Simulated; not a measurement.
# Si_O in Al2O3 (R-3c), charge +1

Aim: the structure, spin and electronic states of Si_O in Al2O3 (R-3c) with charge +1. The model is a cell of 80 host atoms with 1 O taken out and 1 Si put in.

Main program and level: unnamed code; plane-wave PAW DFT, PBEsol; relaxation and single points of a defect supercell at fixed charge in a uniform background.

### Step 1. The structure

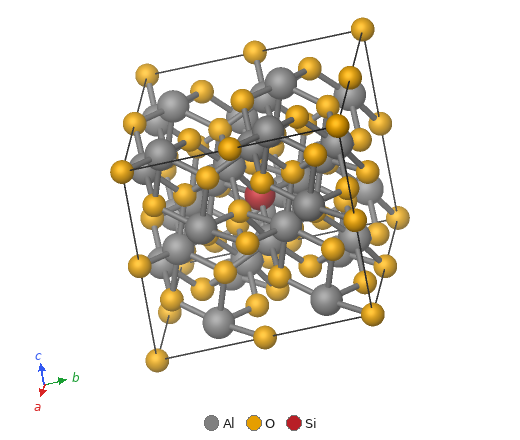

The starting structure, seen slightly off an axis (aluminium grey, oxygen orange, silicon red). Bonds to atoms that aren't drawn are left out. Some periodic images of atoms are drawn too.

The cell holds 80 atoms: 32 Al, 47 O and 1 Si. Cell: a = 10.278 Å, b = 10.278 Å, c = 10.278 Å, α = 55.3°, β = 55.3°, γ = 55.3°. It derives from Al2O3 (space group R-3c). Nearest the centre at fractional (0.625, 0.278, 0.472): Si49 at 0.00 Å, Al2 at 1.86 Å, Al41 at 1.86 Å, Al53 at 1.97 Å, Al54 at 1.97 Å, O16 at 2.53 Å, O80 at 2.53 Å, O58 at 2.62 Å. The cell carries charge +1.

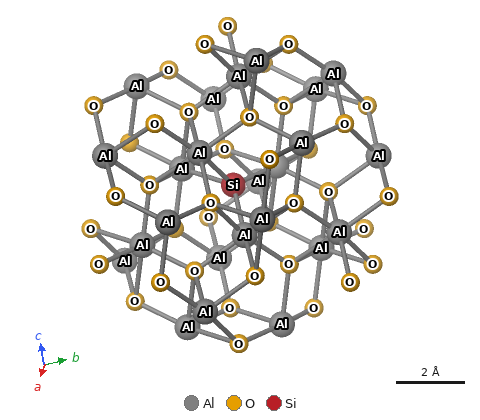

The atoms within 5 Å of the centre.

As a file:

```xyz
80
Lattice="4.7733 2.7559 8.6752 -4.7733 2.7559 8.6752 0.0000 -5.5117 8.6752" Properties=species:S:1:pos:R:3 pbc="T T T"
Al    0.0000    0.0000    8.4317
Al    0.0000    0.0000   11.0876
Al    0.0000    0.0000    1.9253
Al    0.0000    0.0000    4.5811
O     0.9268   -1.3779    5.4220
O     1.6567    0.1137    7.5908
O    -1.6567   -0.1137    5.4220
O     0.7299    1.4916    5.4220
O    -0.7299   -1.4916    7.5908
O    -0.9268    1.3779    7.5908
Al    0.0000   -2.7559   12.7694
Al    0.0000   -2.7559   15.4252
Al    0.0000   -2.7559    6.2629
Al    0.0000   -2.7559    8.9188
O     0.9268   -4.1338    9.7597
O     1.6567   -2.6422   11.9285
O    -1.6567   -2.8696    9.7597
O     0.7299   -1.2642    9.7597
O    -0.7299   -4.2475   11.9285
O    -0.9268   -1.3779   11.9285
Al   -2.3867    1.3779   12.7694
Al   -2.3867    1.3779   15.4252
Al   -2.3867    1.3779    6.2629
Al   -2.3867    1.3779    8.9188
O    -1.4598    0.0000    9.7597
O    -0.7299    1.4916   11.9285
O    -4.0434    1.2642    9.7597
O    -1.6567    2.8696    9.7597
O    -3.1166   -0.1137   11.9285
O    -3.3135    2.7559   11.9285
Al   -2.3867   -1.3779   17.1070
Al   -2.3867   -1.3779   19.7628
Al   -2.3867   -1.3779   10.6005
Al   -2.3867   -1.3779   13.2564
O    -1.4598   -2.7559   14.0973
O    -0.7299   -1.2642   16.2661
O    -4.0434   -1.4916   14.0973
O    -1.6567    0.1137   14.0973
O    -3.1166   -2.8696   16.2661
O    -3.3135    0.0000   16.2661
Al    2.3867    1.3779   12.7694
Al    2.3867    1.3779   15.4252
Al    2.3867    1.3779    6.2629
Al    2.3867    1.3779    8.9188
O     3.3135    0.0000    9.7597
O     4.0434    1.4916   11.9285
O     0.7299    1.2642    9.7597
O     3.1166    2.8696    9.7597
Si    1.6567   -0.1137   11.9285
O     1.4598    2.7559   11.9285
Al    2.3867   -1.3779   17.1070
Al    2.3867   -1.3779   19.7628
Al    2.3867   -1.3779   10.6005
Al    2.3867   -1.3779   13.2564
O     3.3135   -2.7559   14.0973
O     4.0434   -1.2642   16.2661
O     0.7299   -1.4916   14.0973
O     3.1166    0.1137   14.0973
O     1.6567   -2.8696   16.2661
O     1.4598    0.0000   16.2661
Al    0.0000    2.7559   17.1070
Al    0.0000    2.7559   19.7628
Al    0.0000    2.7559   10.6005
Al    0.0000    2.7559   13.2564
O     0.9268    1.3779   14.0973
O     1.6567    2.8696   16.2661
O    -1.6567    2.6422   14.0973
O     0.7299    4.2475   14.0973
O    -0.7299    1.2642   16.2661
O    -0.9268    4.1338   16.2661
Al    0.0000    0.0000   21.4446
Al    0.0000    0.0000   24.1004
Al    0.0000    0.0000   14.9382
Al    0.0000    0.0000   17.5940
O     0.9268   -1.3779   18.4349
O     1.6567    0.1137   20.6037
O    -1.6567   -0.1137   18.4349
O     0.7299    1.4916   18.4349
O    -0.7299   -1.4916   20.6037
O    -0.9268    1.3779   20.6037
```

Known beforehand: the electronic dielectric constant, (3.29, 3.29, 3.26), and the static one, (9.66, 9.66, 11.75), from a response run on this crystal (DFPT, PBEsol) at that run's own cell.

The cell's shortest repeat is 9.5 Å.

Spin is on, and the cell's moment is fixed at 3 μB.

### Step 2. Relaxing the atoms, PBEsol

Random displacements of about 0.05 Å break the site symmetry at the start, so that the relaxation can reach a distorted minimum if there is one. Forces are taken at one point at (¼, ¼, ¼). The cell holds 1 electron fewer than the neutral one, with a uniform background that keeps it neutral on the whole. The moment is locked at 3 μB to get this spin state; other moments, where tried, are runs of their own.

Input file qp1_M3.relax/input.yaml:

```yaml
crystal:
  lattice:
    - [2.38665266, 1.37793456, 4.33762254]
    - [-2.38665266, 1.37793456, 4.33762254]
    - [0.0, -2.75586912, 4.33762254]
  atoms:
    - { symbol: Al, position: [0.6479532, 0.6479532, 0.6479532] }
    - { symbol: Al, position: [0.8520468, 0.8520468, 0.8520468] }
    - { symbol: Al, position: [0.1479532, 0.1479532, 0.1479532] }
    - { symbol: Al, position: [0.3520468, 0.3520468, 0.3520468] }
    - { symbol: O, position: [0.44416831, 0.05583169, 0.75] }
    - { symbol: O, position: [0.94416831, 0.25, 0.55583169] }
    - { symbol: O, position: [0.05583169, 0.75, 0.44416831] }
    - { symbol: O, position: [0.75, 0.44416831, 0.05583169] }
    - { symbol: O, position: [0.25, 0.55583169, 0.94416831] }
    - { symbol: O, position: [0.55583169, 0.94416831, 0.25] }
  supercell: [2, 2, 2]
  defects: [{ substitution: { at: 48, symbol: Si } }]
total_charge: 1
basis:
  ecutwfc: 420
  xc_grid: 2
hamiltonian:
  xc: pbesol
  pseudopotentials: { kind: paw, paw: { folder: soft_1 }, xc_functional: pbe }
kpoints:
  mp_grid: { grid: [1, 1, 1], shift: [0.25, 0.25, 0.25] }
magnetization:
  spin_polarized: true
  initial_magnetization: 3
  spin_locking: { lock_magnetization: hard }
scf:
  occupations: { method: fixed }
  max_iter: 80
output:
  forces: true
  charged_corrections: { epsilon: [3.29, 3.29, 3.26], static_epsilon: [9.66, 9.66, 11.75] }
relax:
  f_tol: 0.02
  max_steps: 80
  random_displacement: { amplitude: 0.05, seed: 8102 }
checkpoint:
  write: "../qp1_M3.relax.run"
  compress: false
  write_wavefunctions: true
  write_every: 100000
```

The run is started by

```sh
dft run input.yaml --threads 4 --pin off --max-ram 7536MiB --backend cpu --events-out ev --progress --plain --runs-dir out
```

Numbers of over 12 decimals in the logs are rounded to 6 here.

What it wrote:

```text
[... repeated set-up lines and file paths are left out, and long positions are rounded to six places ...]
Engine: dft, x86_64-unknown-linux-gnu
Pseudopotentials: kind: paw
Pseudopotential: Al, paw, valence charge 3, recommended cutoff 420 eV (normal), soft_1/Al.paw
Pseudopotential: O, paw, valence charge 6, recommended cutoff 420 eV (normal), soft_1/O.paw
Pseudopotential: Si, paw, valence charge 4, recommended cutoff 420 eV (normal), soft_1/Si.paw
Functional definition: PBEsol
  exchange = pbesol_x
  correlation = pbesol_c
Crystal: 80 atoms, lattice volume = 684.717 Å³
Basis set: ecut = 420 eV, 13355 PW (Γ), exchange–correlation on 144×144×144 points (8 copies of the dense FFT grid, shifted against one another)
Bands: 272, of which v1, the nominal top of the filled ones, is band 191 counted from 1 (190 counted from 0)
Symmetry: 1 space group operations
k-points: 1
Non-local potential: Al, projectors of the file, l = 0: 2, l = 1: 2, l = 2: 1
Non-local potential: O, projectors of the file, l = 0: 2, l = 1: 2, l = 2: 1
Non-local potential: Si, projectors of the file, l = 0: 2, l = 1: 2, l = 2: 1
PAW form: soft (Blöchl's): semilocal exchange-correlation on the pseudo side does not see the compensation charge
PAW frozen core: Al, regenerated for the run's functional, and the local potential with it (the file was generated under x = pbe(κ = 0.804, μ = 0.219515), c = pbe(β = 0.066725))
PAW frozen core: O, regenerated for the run's functional, and the local potential with it (the file was generated under x = pbe(κ = 0.804, μ = 0.219515), c = pbe(β = 0.066725))
PAW frozen core: Si, regenerated for the run's functional, and the local potential with it (the file was generated under x = pbe(κ = 0.804, μ = 0.219515), c = pbe(β = 0.066725))
PAW one-centre angular grid: Al, 110 points (default); XC on 64 Gauss nodes
PAW one-centre angular grid: O, 110 points (default); XC on 64 Gauss nodes
PAW one-centre angular grid: Si, 110 points (default); XC on 64 Gauss nodes
Initial density: superposition of atomic densities (chi_scale 0.1, normalization cell, long waves kept (reshape's long-wave potential 0.43 eV rms))
Starting moments: Σ|m| = 3 μB on 80 of 80 sites
Initial wavefunctions: pseudopotential atomic-orbital guess
Functional: x = pbesol(κ = 0.804, μ = 0.123457), c = pbesol(β = 0.046)
SCF iter   1: F=—  HF=-43909.582710 eV  |F-HF|=—  |Δ(HF+E_count)|=         —  Δρ=6.01e-2 (↑6.01e-2 ↓5.79e-2)  dr2=1.04e2  dr2_m=3.81e-1  M=3.000 μB ∫|m|=3.011 μB  β_m=0.30  ethr=3.10e-3  ⟨swp⟩=6.0  Hψ=1710  notcnv=0  defer=150
preconditioner: auto → Resta (q_TF=auto, 2.474 Å⁻¹)  ε∞=3.4  [insulator: Δε(μ)=0.072 eV  Ē_g=17.815 eV  n_scr=174 (ndim 8)  ℏωp=27.7 eV  f_vac=0.000  ε∞_Penn≈3.4]
spin=Collinear: Resta preconditioning applied to the charge; magnetization (m = ρ↑ − ρ↓) channel mixes plain (no charge-response kernel on spin).
SCF iter   2: F=—  HF=-43888.446337 eV  |F-HF|=—  |Δ(HF+E_count)|=    2.11e1  Δρ=3.12e-2 (↑3.12e-2 ↓3.06e-2)  dr2=2.67e1  dr2_m=4.04e-1  M=3.000 μB ∫|m|=3.054 μB  β_m=0.44  ethr=3.10e-3  ⟨swp⟩=2.5  Hψ=1105  notcnv=0  defer=157
SCF iter   3: F=—  HF=-43881.606765 eV  |F-HF|=—  |Δ(HF+E_count)|=    6.84e0  Δρ=1.42e-2 (↑1.42e-2 ↓1.33e-2)  dr2=2.79e0  dr2_m=7.07e-2  M=3.000 μB ∫|m|=3.081 μB  β_m=0.53  ethr=3.10e-3  ⟨swp⟩=2.5  Hψ=820  notcnv=0  defer=158
SCF iter   4: F=—  HF=-43881.136413 eV  |F-HF|=—  |Δ(HF+E_count)|=   4.70e-1  Δρ=5.46e-3 (↑5.46e-3 ↓5.36e-3)  dr2=4.70e-1  dr2_m=1.49e-2  M=3.000 μB ∫|m|=3.082 μB  β_m=0.59  ethr=7.32e-4  ⟨swp⟩=2.0  Hψ=778  notcnv=0  defer=159
SCF iter   5: F=—  HF=-43881.111641 eV  |F-HF|=—  |Δ(HF+E_count)|=   2.48e-2  Δρ=1.09e-3 (↑1.06e-3 ↓1.09e-3)  dr2=2.78e-2  dr2_m=6.74e-4  M=3.000 μB ∫|m|=3.087 μB  β_m=0.70  ethr=1.23e-4  ⟨swp⟩=3.0  Hψ=770  notcnv=0  defer=159
SCF iter   6: F=—  HF=-43881.113419 eV  |F-HF|=—  |Δ(HF+E_count)|=   1.78e-3  Δρ=4.32e-4 (↑4.20e-4 ↓4.32e-4)  dr2=3.50e-3  dr2_m=3.09e-5  M=3.000 μB ∫|m|=3.078 μB  β_m=0.67  ethr=7.30e-6  ⟨swp⟩=3.0  Hψ=688  notcnv=0  defer=159
SCF iter   7: F=—  HF=-43881.113999 eV  |F-HF|=—  |Δ(HF+E_count)|=   5.79e-4  Δρ=1.44e-4 (↑1.36e-4 ↓1.44e-4)  dr2=3.95e-4  dr2_m=9.54e-6  M=3.000 μB ∫|m|=3.077 μB  β_m=0.73  ethr=9.20e-7  ⟨swp⟩=2.0  Hψ=836  notcnv=0  defer=159
SCF iter   8: F=—  HF=-43881.114149 eV  |F-HF|=—  |Δ(HF+E_count)|=   1.50e-4  Δρ=5.50e-5 (↑4.88e-5 ↓5.50e-5)  dr2=5.94e-5  dr2_m=2.02e-6  M=3.000 μB ∫|m|=3.076 μB  β_m=0.75  ethr=1.04e-7  ⟨swp⟩=2.0  Hψ=709  notcnv=0  defer=159
SCF iter   9: F=-43881.114169 eV  HF=-43881.114170 eV  |F-HF|=1.15e-6  |Δ(HF+E_count)|=   2.10e-5  Δρ=1.37e-5 (↑1.35e-5 ↓1.37e-5)  dr2=4.11e-6  dr2_m=1.16e-7  M=3.000 μB ∫|m|=3.075 μB  ethr=2.62e-9  ⟨swp⟩=4.0  Hψ=1529  notcnv=0
SCF 1 converged in 9 iterations: F = -43881.114169 eV  dr2 = 4.11e-6
  greatest PAW one-centre occupation: 0.862 electrons in one spin orbital (limit 2), on the O atom at site 17 (counted from 0), in its partial waves of l = 0
relax step   1: F+E_penalty+E_count = -43881.11416865 eV  Δ(F+E_penalty+E_count) = +0.000e0 eV  max|allowed force component| = 1.346e1 eV/Å  Δτ_max = 0.0000 Å  (9 SCF iters, dr2 threshold 1.00e-5 eV, accepted)
[... the SCF cycles and remarks between the steps are left out from here to the last step ...]
relax step   2: F+E_penalty+E_count = -43887.57168541 eV  Δ(F+E_penalty+E_count) = -6.458e0 eV  max|allowed force component| = 5.869e0 eV/Å  Δτ_max = 0.1949 Å  (6 SCF iters, dr2 threshold 1.00e-4 eV, accepted)
relax step   3: F+E_penalty+E_count = -43890.11040271 eV  Δ(F+E_penalty+E_count) = -2.539e0 eV  max|allowed force component| = 1.867e0 eV/Å  Δτ_max = 0.2000 Å  (6 SCF iters, dr2 threshold 1.00e-4 eV, accepted)
relax step   4: F+E_penalty+E_count = -43890.42870787 eV  Δ(F+E_penalty+E_count) = -3.183e-1 eV  max|allowed force component| = 2.895e-1 eV/Å  Δτ_max = 0.0935 Å  (5 SCF iters, dr2 threshold 1.00e-4 eV, accepted)
relax step   5: F+E_penalty+E_count = -43890.45344391 eV  Δ(F+E_penalty+E_count) = -2.474e-2 eV  max|allowed force component| = 4.069e-2 eV/Å  Δτ_max = 0.0430 Å  (5 SCF iters, dr2 threshold 5.24e-6 eV, accepted)
SCF iter   1: F=—  HF=-43890.453763 eV  |F-HF|=—  |Δ(HF+E_count)|=         —  Δρ=1.19e-4 (↑1.19e-4 ↓1.13e-4)  dr2=4.74e-4  dr2_m=1.20e-5  M=3.000 μB ∫|m|=3.066 μB  β_m=0.30  ethr=9.16e-7  ⟨swp⟩=4.5  Hψ=1058  notcnv=0  defer=159
SCF iter   2: F=—  HF=-43890.453679 eV  |F-HF|=—  |Δ(HF+E_count)|=   8.44e-5  Δρ=8.34e-5 (↑8.34e-5 ↓7.71e-5)  dr2=2.17e-4  dr2_m=6.50e-6  M=3.000 μB ∫|m|=3.066 μB  β_m=0.61  ethr=1.24e-7  ⟨swp⟩=1.0  Hψ=560  notcnv=0  defer=157
SCF iter   3: F=—  HF=-43890.453632 eV  |F-HF|=—  |Δ(HF+E_count)|=   4.70e-5  Δρ=1.59e-5 (↑1.44e-5 ↓1.59e-5)  dr2=4.27e-6  dr2_m=2.33e-7  M=3.000 μB ∫|m|=3.066 μB  β_m=0.62  ethr=5.70e-8  ⟨swp⟩=2.0  Hψ=676  notcnv=0  defer=155
SCF iter   4: F=—  HF=-43890.454073 eV  |F-HF|=—  |Δ(HF+E_count)|=   4.41e-4  Δρ=6.56e-6 (↑6.35e-6 ↓6.56e-6)  dr2=7.29e-7  dr2_m=5.05e-8  M=3.000 μB ∫|m|=3.066 μB  β_m=0.74  ethr=1.12e-9  ⟨swp⟩=2.0  Hψ=717  notcnv=0  defer=155
SCF iter   5: F=-43890.454073 eV  HF=-43890.454073 eV  |F-HF|=2.84e-8  |Δ(HF+E_count)|=   2.59e-8  Δρ=1.71e-6 (↑1.55e-6 ↓1.71e-6)  dr2=4.94e-8  dr2_m=1.64e-9  M=3.000 μB ∫|m|=3.066 μB  ethr=2.62e-11  ⟨swp⟩=2.5  Hψ=1637  notcnv=0
SCF 6 converged in 5 iterations: F = -43890.454073 eV  dr2 = 4.94e-8
relax step   6: F+E_penalty+E_count = -43890.45407295 eV  Δ(F+E_penalty+E_count) = -6.290e-4 eV  max|allowed force component| = 4.148e-3 eV/Å  Δτ_max = 0.0042 Å  (5 SCF iters, accepted)
NSCF: frozen V_eff on 1 k-points
the band table was solved once a step of the walk had ended and its energy, with any forces and stress, was formed, with the checks that follow a solve (2819 applications of the Hamiltonian). They found nothing against the state; [...]
SCF converged after 5 iterations
Magnetization: 3.0000 μB (192.0000 up, 189.0000 down)
Absolute magnetization: 3.0706 μB (∫|ρ↑−ρ↓|, with the PAW one-centre terms)
Spin contamination: 0.0033 ħ² per cell (⟨S²⟩ above its minimum at these occupations)
Per-site moments (μB) at R_I (Å): [(0.000156891, 0.755371), (0.024330, 0.720456), (8.064512843833435e-5, 0.764943), [... 77 left out ...]
Free energy (F): -43890.454073 eV
Harris-Foulkes:  -43890.454073 eV  (|F-HF|=2.84e-8)
Internal energy: -43890.454073 eV  (E = F + TS)
E sigma→0 (E₀):  -43890.454073 eV
Fermi energy:    10.800053 (↑ 10.800053, ↓ 7.674893) eV
--- Per-component energies (eV) ---
  E_band       = 513.001445
  E_kinetic    = 8970.109056
  E_local      = -15568.843774  (includes V_loc(G=0)·N_el)
  E_nonlocal   = 2804.750069
  E_hartree    = 5929.813143
  E_xc         = -4662.936452
  E_vxc        = -5367.945387  (∫ρ·V_xc dr)
  E_paw        = -22520.737890  (= ΣΔE_a)
  E_vpaw       = -2184.727464  (= ΣTr[D̂ρ^β])
  E_aug_tail   = 0.037244  (compensation charges beyond the density's cutoff)
  E_ewald      = -18844.948011
  E_core_change = 2.302543  (= ΣΔE_core)
  E_smearing   = -0.000000  (= −TS)
  E_closure    = -0.000000  (closes the sum)
  E_deformation_potential = 18.781470  (in the stress; not in F)
  Σ components = -43890.454073   (vs F -43890.454073, Δ=0.00e0)
--- Forces (eV/Å), atoms counted from 1 ---
  atom   1  Al     0.00001089     0.00001653     0.00375216
  atom   2  Al    -0.00138039     0.00258743     0.00021937
  [... 13 atoms left out ...]
  atom  16  O      0.00123650    -0.00029854    -0.00260728
  [... 1 atom left out ...]
  atom  18  O     -0.00028441    -0.00048904    -0.00033565
  [... 22 atoms left out ...]
  atom  41  Al    -0.00091934     0.00111161     0.00071692
  [... 3 atoms left out ...]
  atom  45  O     -0.00134638     0.00171433    -0.00021074
  [... 3 atoms left out ...]
  atom  49  Si     0.00078657    -0.00073203     0.00005442
  [... 3 atoms left out ...]
  atom  53  Al    -0.00069839     0.00061596     0.00113165
  atom  54  Al    -0.00051434     0.00156263    -0.00150990
  [... 3 atoms left out ...]
  atom  58  O     -0.00061092     0.00001103    -0.00028430
  [... 21 atoms left out ...]
  atom  80  O     -0.00004661    -0.00072742     0.00171551
  max |Σ_I F_I| component: 1.11e-5 eV/Å
--- Charged-cell corrections in eV (Makov–Payne, q = +1.000 e, ε = [9.660, 9.660, 11.750]) ---
  F (periodic)     = -43890.454073  (uncorrected; the corrections below are reported, never added to it)
  E_corr1          = +0.228800  (monopole, q²α_M/2ε̄L, of the cell on which ε is isotropic)
  F Makov-Payne    = -43890.225273  (F + E_corr1; no measured alignment; for a localised charge, not one spread in a band: unchecked)
  no potential alignment in this run, which stands beside a crystal: run the host's input off dft write-host-input, and read the two finished runs by dft place-levels (neither reads a slab, a wire or a sheet, whose cell leaves a vacuum)
--- Band table (eV) ---
  k-point 0 ↑: bands = ["-11.4650", "-10.9599", "-10.6044", "-10.5121", [... 264 left out ...] "20.5876", "20.6561", "20.7228", "20.7365"]
  k-point 0 ↓: bands = ["-11.4448", "-10.9388", "-10.5881", "-10.4997", [... 264 left out ...] "20.6419", "20.7013", "20.7517", "20.7775"]
--- Relaxed structure (6 steps of the walk, 6 accepted, 0 SCFs on fresh bases) ---
  F+E_penalty+E_count = -43890.45407295 eV   max|allowed force component| = 4.148e-3 eV/Å
  atoms:
    - { symbol: Al, position: [0.321308, 0.318965, 0.322839] }
    - { symbol: Al, position: [0.379019, 0.461263, 0.417813] }
    [... 13 atoms left out ...]
    - { symbol: O, position: [0.470762, 0.121352, 0.780419] }
    [... 1 atom left out ...]
    - { symbol: O, position: [0.366174, 0.223469, 0.528124] }
    [... 22 atoms left out ...]
    - { symbol: Al, position: [0.870745, 0.332133, 0.288562] }
    [... 3 atoms left out ...]
    - { symbol: O, position: [0.718732, 0.025515, 0.378303] }
    [... 3 atoms left out ...]
    - { symbol: Si, position: [0.624821, 0.299731, 0.450453] }
    [... 3 atoms left out ...]
    - { symbol: Al, position: [0.561462, 0.059055, 0.584667] }
    - { symbol: Al, position: [0.688326, 0.165229, 0.691007] }
    [... 3 atoms left out ...]
    - { symbol: O, position: [0.883566, 0.221812, 0.526514] }
    [... 21 atoms left out ...]
    - { symbol: O, position: [0.778984, 0.969554, 0.628632] }
```

The job ended after 39 s (4 threads of Intel Xeon Gold 6455B (Sapphire Rapids), shared host; peak memory 2.3 GiB).

The steps of the relaxation:

```csv
step,energy less that of the first step (eV),largest force component (eV/Å)
1,0.0000,13.4553
2,-6.4575,5.8694
3,-8.9962,1.8669
4,-9.3145,0.2895
5,-9.3393,0.0407
6,-9.3399,0.0041
```

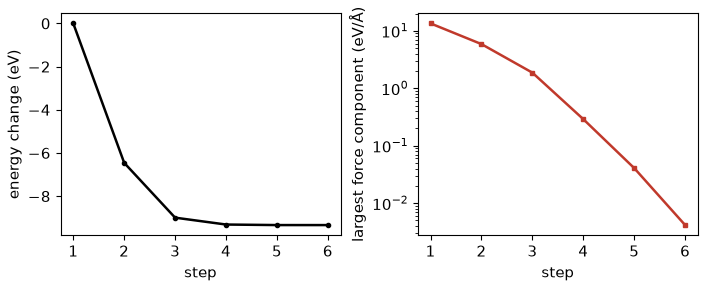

Energy and largest force along the relaxation.

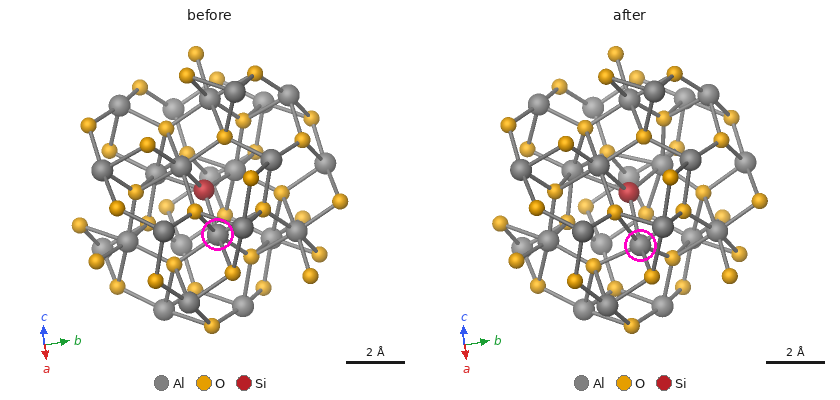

Before and after: the atoms that start within 5 Å of the centre. Al41, which moves most, is ringed if it is among them.

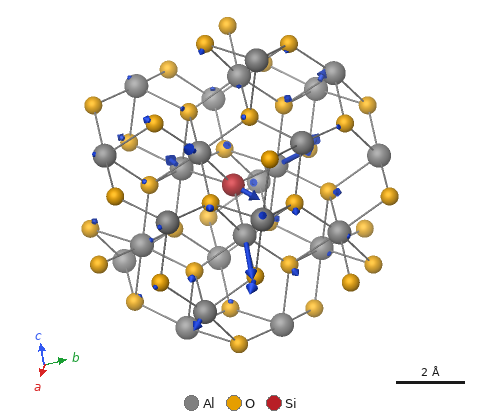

Displacements in the relaxation from the typed sites near the centre, exaggerated, the mean shift taken out; the longest in the cell stands for 0.43 Å.

The atoms that moved most (Å, from the sites as typed, ahead of the random displacement, the mean shift of all atoms taken out):

| atom | dx | dy | dz | length |
| --- | --- | --- | --- | --- |
| Al41 | 0.184 | 0.349 | 0.171 | 0.430 |
| Al2 | -0.393 | 0.015 | -0.172 | 0.429 |
| Si49 | -0.106 | 0.181 | 0.002 | 0.210 |
| Al54 | 0.110 | -0.076 | 0.145 | 0.197 |
| Al53 | 0.011 | -0.132 | -0.144 | 0.196 |
| O25 | -0.149 | -0.063 | -0.095 | 0.188 |
| O7 | 0.129 | 0.097 | 0.095 | 0.188 |
| Al4 | 0.121 | 0.061 | 0.018 | 0.137 |

The largest force component ends at 0.0041 eV/Å, within the tolerance of 0.02 eV/Å. The energy fell by 9.34 eV, counted from the randomly displaced start.

Neighbours of Si49 at the end:

| atom | distance (Å) |
| --- | --- |
| Al2 | 2.194 |
| Al41 | 2.194 |
| Al54 | 2.318 |
| Al53 | 2.319 |
| O65 | 2.662 |
| O47 | 2.664 |
| O16 | 2.737 |
| O80 | 2.738 |
| O58 | 2.749 |
| O18 | 2.750 |
| O26 | 2.770 |
| O50 | 2.772 |

(Continued in part 2 of 2.)

[Logs are printed without paths, hosts, clocks, repeated set-up lines and the standing remarks that a program may print on its own settings, such as how far it seeks lower states.]

[Hosts, paths, dates, database ids (printed as entryN), source tags and the programs' standing remarks are cut or masked in the printed files.]

[A defect's name tells the site on which it was built; relaxed atoms can leave that site.]

[For some hosts the program warned that the k-mesh of the response run may be too coarse for force constants and the static dielectric constant; such warnings are not shown here.]
